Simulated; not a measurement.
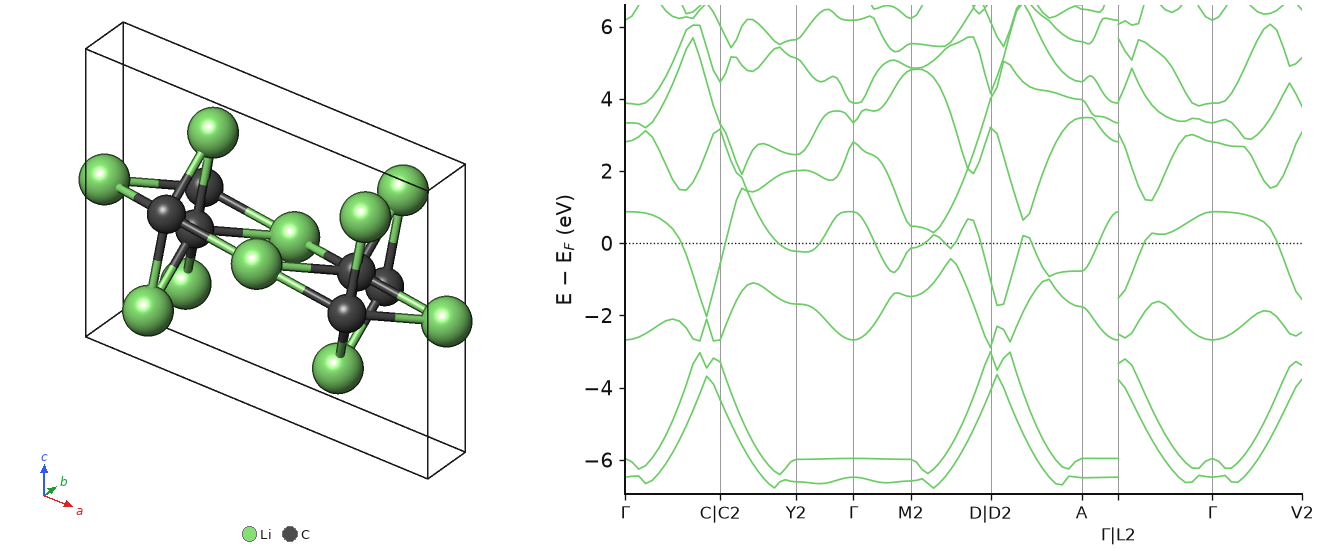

Band structure, beside the structure. Energies are counted from the Fermi level.

Calculation on Li₃C₂, space group C2/m, 5 atoms in the cell.

Level of theory: DFT PBE, scalar-relativistic, plane waves, PAW, no spin polarisation, 16×16×6 k mesh, 420 eV cutoff, Gaussian smearing of 0.1 eV.

Question: Metal, semiconductor or insulator?

Answer: A metal: 1 band crosses the Fermi level along this path.

Question: Which levels at Γ lie nearest to the Fermi level?

Answer: At Γ the nearest levels lie 2.68 eV below and 0.87 eV above the Fermi level.

Question: On which lines of the path do bands cross the Fermi level?

Answer: Bands cross the Fermi level on every line of the path.

The structure is an invented one, so it need not be a known or stable phase.

Timing: the PBE single point behind this (5 atoms in its input) took 2.6 min of wall time on one thread of Arm Neoverse V1, with a peak memory of 0.9 GiB. The host was shared with other jobs. The program was a development build.
